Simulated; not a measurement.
# W: phonon dispersion

Tungsten (W) in the cubic space group Im3̄m, a = 3.154 Å. Frequencies computed with PBEsol from force constants that density-functional perturbation theory gave on 4 × 4 × 4 wavevectors, at the computed lattice constants. The density of states beside it is slightly smoothed.

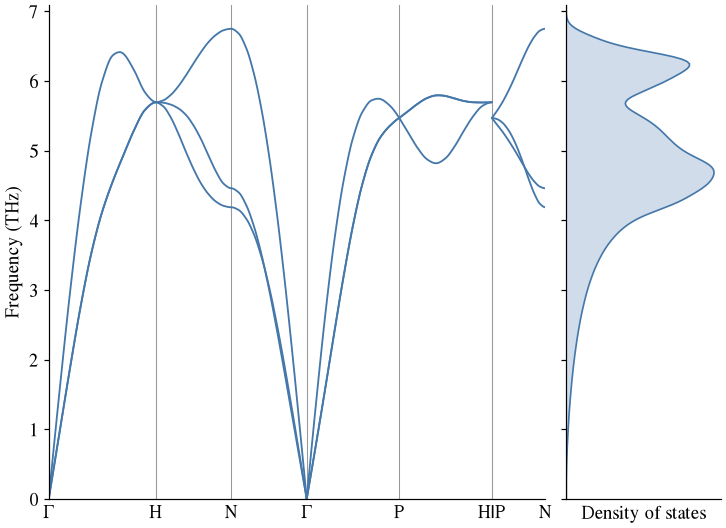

One atom in the primitive cell leaves just the three acoustic branches. Half of the modes lie below 4.86 THz. The slopes of the acoustic branches next to Γ give speeds of sound towards H of 3.0 km/s for the two transverse waves and 4.8 km/s for the longitudinal one. At 300 K the thermal energy kT corresponds to 6.25 THz; the harmonic heat capacity then reaches 95 % of the classical 3R per mole of atoms. The zero-point energy comes to 30.2 meV per atom.

Measured cost: 2.2 min on 4 threads of Arm Neoverse V1, shared host (DFPT phonons, PBEsol, W, 1 atom, k-mesh 20×20×20, cutoff 420 eV, q-mesh 4×4×4).
